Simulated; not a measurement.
Single-point calculation, with input and output: BaN2 (part 1 of 2)

System: BaN2 (6 atoms in the cell).
Method: DFT r2SCAN, scalar-relativistic, plane waves, PAW, spin-polarised.

The structure derives from an entry of the Crystallography Open Database. Figures and captions count atoms from 1; the log counts them from 0 in places.

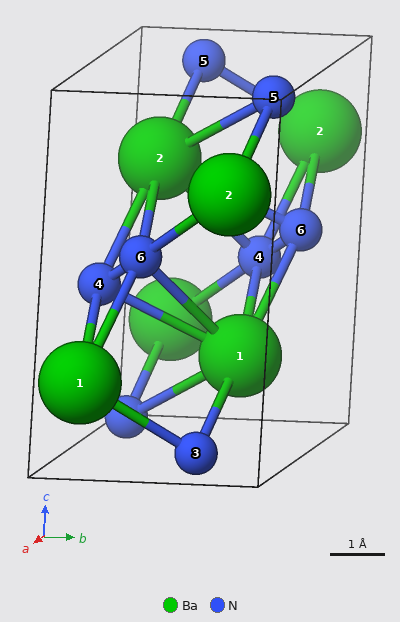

Figure 1. The structure (ball-and-stick view of the cell 2 times as large as that of the calculation, set on its symmetry axes, seen slightly off an axis; atoms are numbered from 1 in the order of the input). An atom can appear more than once, as a periodic image. Near neighbours in the periodic cell (some may lie outside the picture): Ba has 10 N at 2.66 to 3.02 Å; N has 5 Ba at 2.66 to 3.02 Å and 1 N at 1.22 Å.

Input file:
```yaml
crystal:
  lattice:
    - [3.58725, -2.19815, 0.0]
    - [3.58725, 2.19815, 0.0]
    - [-1.85853, 0.0, 6.99667]
  atoms:
    - { symbol: Ba, position: [0.7996, 0.2004, 0.25] }
    - { symbol: Ba, position: [0.2004, 0.7996, 0.75] }
    - { symbol: "N", position: [0.1507, 0.4433, 0.0454], spin: 1.0 }
    - { symbol: "N", position: [0.5567, 0.8493, 0.4546], spin: 1.0 }
    - { symbol: "N", position: [0.8493, 0.5567, 0.9546], spin: 1.0 }
    - { symbol: "N", position: [0.4433, 0.1507, 0.5454], spin: 1.0 }
basis:
  ecutwfc: 500
kpoints:
  mp_grid: { grid: [6, 6, 4] }
hamiltonian:
  xc: r2scan
scf:
  occupations: { method: gaussian, width: 0.1 }
  lower_state_search: "off"
output:
  forces: true
  stress: true
  eigenvalues: true
  populations: true
magnetization:
  spin_polarized: true
```

Hardware: 1 thread of Arm Neoverse V1, 24 GiB of memory available, shared host.

Launch command:
```bash
dft run input.yaml --threads 1 --pin off --max-ram 2560MiB --backend cpu --events-out ev --progress --plain --runs-dir out
```

Output:
```
Engine: dft, aarch64-unknown-linux-gnu
Pseudopotentials: kind: paw
Pseudopotential: Ba, paw, valence charge 10, recommended cutoff 500 eV (meta_gga), Ba.paw
Pseudopotential: N, paw, valence charge 5, recommended cutoff 500 eV (meta_gga), N.paw
Functional definition: r2SCAN
  parameter k0 = 0.174
  parameter k1 = 0.065
  parameter a1 = 4.9479
  exchange = r2scan_x(k0 = k0, k1 = k1, a1 = a1)
  correlation = r2scan_c
Crystal: 6 atoms, lattice volume = 110.342 Å³
Basis set: ecut = 500 eV, 2789 PW (Γ), exchange–correlation on 128×128×216 points (64 copies of the dense FFT grid, shifted against one another)
Bands: 28, of which v1, the nominal top of the filled ones, is band 20 counted from 1 (19 counted from 0)
Symmetry: 4 space group operations
Space group: C2/c (ITA 15), of the structure as read, at distance tolerance 4.8e-5 Å
Magnetic group: BNS 15.85 (UNI 92), of the structure as read, at distance tolerance 4.8e-5 Å
k-points: 47 of 144
Non-local potential: Ba, projectors of the file, l = 0: 3, l = 1: 2, l = 2: 2, l = 3: 2
Non-local potential: N, projectors of the file, l = 0: 2, l = 1: 2, l = 2: 1
PAW form: soft (Blöchl's): semilocal exchange-correlation on the pseudo side does not see the compensation charge
PAW frozen core: Ba, regenerated for the run's functional (the file was generated under x = pbe(κ = 0.804, μ = 0.2195149727645171), c = pbe(β = 0.06672455060314922))
PAW frozen core: N, regenerated for the run's functional (the file was generated under x = pbe(κ = 0.804, μ = 0.2195149727645171), c = pbe(β = 0.06672455060314922))
PAW one-centre angular grid: Ba, 302 points (default); XC on 160 Gauss nodes
PAW one-centre angular grid: N, 302 points (default); XC on 160 Gauss nodes
Initial density: superposition of atomic densities (chi_scale 0.1, normalization cell, long waves kept (reshape's long-wave potential 0.00 eV rms))
Starting moments: Σ|m| = 4 μB on 4 of 6 sites
Initial wavefunctions: pseudopotential atomic-orbital guess
Functional: x = r2scan, c = r2scan; τ floored in thin density (d = 2e-4 eV/Å³)
```
